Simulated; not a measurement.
# Atomic motion in the optical modes of MgF₂

Sellaite (MgF₂, space group P4₂/mnm, No. 136), a = 4.557 Å and c = 3.014 Å. The arrows show how the atoms move in three of the vibrations at the zone centre; half a period later all arrows turn round. Modes computed with LDA by linear response (a plane-wave cutoff of 420 eV and 8 × 8 × 8 k-points), at the computed lattice constants.

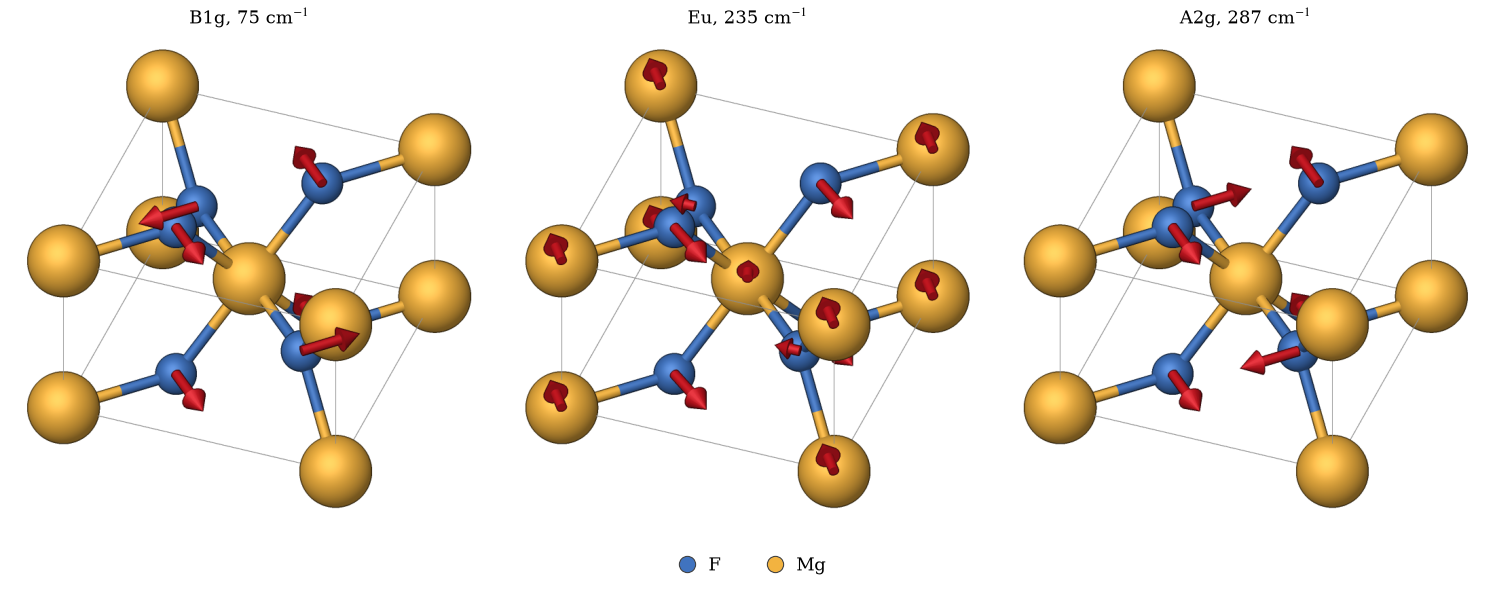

- The B1g mode at 75 cm⁻¹: the Mg atoms stay at rest and the F atoms move.
- The Eu mode at 235 cm⁻¹ is twofold, so the motion can also point elsewhere; in it F has 73 % of the kinetic energy. It absorbs infrared light.
- The A2g mode at 287 cm⁻¹: only F atoms move.
- The electric field that a polar vibration sets up near the zone centre splits off a longitudinal mode at a higher frequency, which isn't drawn here.

The run (DFPT phonons and Raman tensors, LDA, MgF2, 6 atoms, k-mesh 8×8×8, cutoff 420 eV) took 2 min on 4 threads of Intel Xeon 6975P-C (Granite Rapids), shared host.
